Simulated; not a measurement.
## Ru: 6 runs along one coordinate

System: Ru (P6₃/mmc, 2 atoms in the cell).
Method: DFT LDA, scalar-relativistic, plane waves, PAW, PAW set soft_1, spin-polarised.

The 6 runs differ only in the geometry, by an even scaling of the cell at fixed fractional positions. The total moment is held fixed by the input. The structure derives from an entry of the Crystallography Open Database.

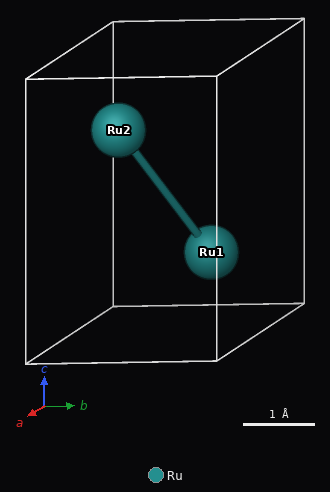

Figure 1. The structure of run 4 (ball-and-stick view of the cell of the calculation, seen slightly off an axis; atoms are numbered from 1 in the order of the input).

**Input of run 4**
```yaml
crystal:
  lattice:
    - [2.7092612513, 0.0, 0.0]
    - [-1.3546306256, 2.3462890691, 0.0]
    - [0.0, 0.0, 4.2824039081]
  atoms:
    - { symbol: Ru, position: [0.3333333333, 0.6666666667, 0.25], spin: 0.375 }
    - { symbol: Ru, position: [0.6666666667, 0.3333333333, 0.75], spin: 0.375 }
basis:
  ecutwfc: 420
kpoints:
  mp_grid: { grid: [21, 21, 12] }
hamiltonian:
  xc: lda
  pseudopotentials: { kind: paw, paw: { folder: soft_1 } }
scf:
  occupations: { method: gaussian, width: 0.15 }
  lower_state_search: "off"
output:
  forces: true
  stress: true
  eigenvalues: true
  populations: true
magnetization:
  spin_polarized: true
  initial_magnetization: 0.75
  spin_locking: { lock_magnetization: hard }
```

Command:
```bash
dft run input.yaml --threads 2 --pin off --max-ram 4096MiB --backend cpu --events-out ev --progress --plain --runs-dir out
```

Run 3 differs from it as follows:
```diff
-    - [2.7092612513, 0.0, 0.0]
-    - [-1.3546306256, 2.3462890691, 0.0]
-    - [0.0, 0.0, 4.2824039081]
+    - [2.6379315181, 0.0, 0.0]
+    - [-1.318965759, 2.2845157081, 0.0]
+    - [0.0, 0.0, 4.169656299]
```

**Results, with one run withheld**

| run | volume per atom (Å³) | free energy per atom, from the lowest run given (meV) | pressure (GPa) |
| --- | --- | --- | --- |
| 1 | 11.517 | 278.17 | 65.67 |
| 2 | 12.040 | 108.32 | 39.39 |
| 3 | 12.564 | ? | ? |
| 4 | 13.611 | 0.00 | −11.50 |
| 5 | 14.134 | 55.33 | −21.99 |
| 6 | 14.658 | 141.31 | −30.27 |

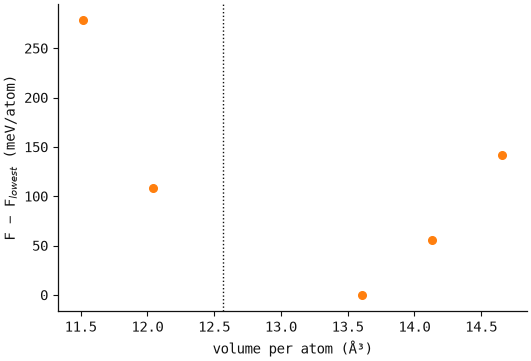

Figure 2. Free energy per atom of the runs given; the dotted line marks run 3.

Estimate the energy of run 3 from the others.

A cubic polynomial in V^(−2/3) (the Birch–Murnaghan form), fitted to the 5 runs given, misses them by at most 0.06 meV per atom. With x = V^(−2/3) − 0.17998 Å⁻², it reads F = −16.722 + 1020 x + 1.0391e+06 x² + 2.1606e+06 x³ (meV per atom). At run 3 it gives 15.24 meV per atom, and the run itself gives 15.10. The slope of the fit gives a pressure −dF/dV of 18.38 GPa there, and the run prints 18.42 GPa. The fit has its minimum at 13.151 Å³ per atom, where V d²F/dV² gives 361 GPa. Cell shape and fractional positions are held, so this is the stiffness under even scaling; the relaxed bulk modulus wasn't computed.

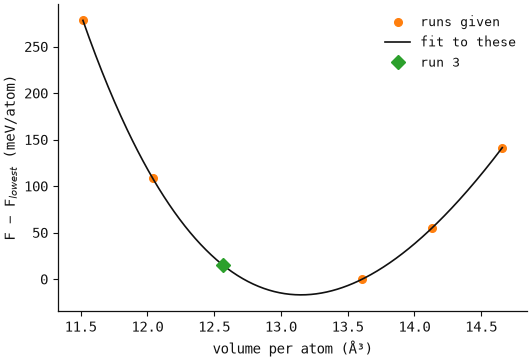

Figure 3. The fit and the withheld run.

**Output, shortened to warnings, some set-up lines, iterations and results (run 3)**
```
Warning: [file] the record states the generating functional pbe (its physics header spells it `PBE`), which answers neither for hamiltonian.xc's functional nor for the lda family's — results may be inconsistent (PPs are generated against a specific XC)
Warning: output.stress: scf.convergence.dr2_threshold = 1e-7 eV (the SCF's general default) is looser than the 2e-10 eV advised for a printed stress (1e-10 eV for each atom of the cell: 2). What an SCF threshold leaves in a stress goes as its square root, and in the free energy as the threshold itself, and one threshold admits the most on a small cell: of the crystals measured, under no hybrid …
Basis set: ecut = 420 eV, 511 PW (Γ)
Symmetry: 24 space group operations
k-points: 336 of 5292
Initial density: superposition of atomic densities (chi_scale 0.1, normalization cell)
[...]
SCF iter   1: F=—  HF=-11517.841296 eV  |F-HF|=—  |Δ(HF+E_count)|=         —  Δρ=6.84e-2 (↑6.84e-2 ↓6.18e-2)  dr2=3.82e0  dr2_m=1.13e-2  M=0.750 μB ∫|m|=0.750 μB  β_m=0.30  …
SCF iter   2: F=—  HF=-11517.063494 eV  |F-HF|=—  |Δ(HF+E_count)|=   7.78e-1  Δρ=4.50e-2 (↑4.50e-2 ↓4.17e-2)  dr2=1.66e0  dr2_m=5.22e-3  M=0.750 μB ∫|m|=0.750 μB  β_m=0.58  …
SCF iter   3: F=—  HF=-11516.464269 eV  |F-HF|=—  |Δ(HF+E_count)|=   5.99e-1  Δρ=4.77e-3 (↑4.14e-3 ↓4.77e-3)  dr2=6.50e-3  dr2_m=3.22e-5  M=0.750 μB ∫|m|=0.750 μB  β_m=0.75  …
SCF iter   4: F=—  HF=-11516.469700 eV  |F-HF|=—  |Δ(HF+E_count)|=   5.43e-3  Δρ=2.81e-4 (↑2.81e-4 ↓2.81e-4)  dr2=3.08e-5  dr2_m=1.67e-6  M=0.750 μB ∫|m|=0.750 μB  β_m=0.86  …
SCF iter   5: F=—  HF=-11516.469751 eV  |F-HF|=—  |Δ(HF+E_count)|=   5.19e-5  Δρ=1.43e-4 (↑1.43e-4 ↓1.38e-4)  dr2=1.40e-5  dr2_m=6.44e-8  M=0.750 μB ∫|m|=0.750 μB  β_m=0.85  …
SCF iter   6: F=—  HF=-11516.469748 eV  |F-HF|=—  |Δ(HF+E_count)|=   3.19e-6  Δρ=3.32e-5 (↑2.72e-5 ↓3.32e-5)  dr2=4.74e-7  dr2_m=5.37e-9  M=0.750 μB ∫|m|=0.750 μB  β_m=0.78  …
SCF iter   7: F=-11516.469748 eV  HF=-11516.469748 eV  |F-HF|=4.37e-9  |Δ(HF+E_count)|=   1.93e-7  Δρ=3.86e-6 (↑3.86e-6 ↓3.83e-6)  dr2=9.83e-9  dr2_m=4.94e-10  M=0.750 μB …
SCF iter   8: F=-11516.469748 eV  HF=-11516.469748 eV  |F-HF|=1.46e-11  |Δ(HF+E_count)|=  3.00e-10  Δρ=4.12e-7 (↑3.26e-7 ↓4.12e-7)  dr2=3.04e-11  dr2_m=2.32e-11  M=0.750 μB …
SCF 1 converged in 8 iterations: F = -11516.469748 eV  dr2 = 3.04e-11
SCF converged after 8 iterations
Stability checked in part: among states of this total moment the steps that led to this state did not find it unstable. No probe was made; neither looks for a lower state of another moment (fixed_total_moment; see scf.lower_state_search)
Magnetization: 0.7500 μB (16.3750 up, 15.6250 down)
Absolute magnetization: 0.7500 μB (∫|ρ↑−ρ↓|, with the PAW one-centre terms)
Spin contamination: 0.0001 ħ² per cell (⟨S²⟩ above its minimum at these occupations)
Per-site moments (μB) at R_I (Å): [(0.33223001274003616, 1.0650227021985434), (0.33223001274003605, 1.0650227021985434)]
Free energy (F): -11516.469748 eV
Harris-Foulkes:  -11516.469748 eV  (|F-HF|=1.46e-11)
Internal energy: -11516.451160 eV  (E = F + TS)
E sigma→0 (E₀):  -11516.460454 eV
Entropy (-TS):   -0.018588 eV (-9.294 meV/atom)
Fermi energy:    25.349250 (↑ 25.751687, ↓ 24.946814) eV
--- Per-component energies (eV) ---
  E_band       = -54.308327
  E_kinetic    = 928.357764
  E_local      = -2388.897184  (includes V_loc(G=0)·N_el)
  E_nonlocal   = 836.853699
  E_hartree    = 790.742483
  E_xc         = -341.248328
  E_vxc        = -433.190065  (∫ρ·V_xc dr)
  E_paw        = -6764.415288  (= ΣΔE_a)
  E_vpaw       = -578.918957  (= ΣTr[D̂ρ^β])
  E_aug_tail   = 0.001126  (compensation charges beyond the density's cutoff)
  E_ewald      = -4578.988801
  E_core_change = 1.143369  (= ΣΔE_core)
  E_smearing   = -0.018588  (= −TS)
  E_closure    = -0.000000  (closes the sum)
  Σ components = -11516.469748   (vs F -11516.469748, Δ=0.00e0)
--- Forces (eV/Å), atoms counted from 1 ---
  atom   1  Ru    -0.00000000     0.00000000     0.00000000
  atom   2  Ru     0.00000000    -0.00000000     0.00000000
  max |Σ_I F_I| component: 9.25e-18 eV/Å
--- Stress (GPa, compression-positive) ---
       18.084362       0.000000       0.000000
        0.000000      18.084362       0.000000
        0.000000       0.000000      19.077858
  P = ⅓ Tr σ = 18.4155 GPa (184.155 kbar)
--- Löwdin populations: 2 sites ---
  site symbol       q [e]    m [muB]
     0     Ru     15.8919     0.3661
     1     Ru     15.8919     0.3661
  spilling = 0.006755 (of n_electrons = 32.000000)
```

Warnings of the run: the PAW datasets were made with another functional; the SCF threshold is looser than advised for the printed stress.

Time and hardware: 6 timed runs behind this (LDA single point; inputs of 2 atoms) needed 18 to 25 s of wall time each (median 22 s), on 2 threads of Arm Neoverse N1. The hosts were shared with other jobs. The program was a development build.
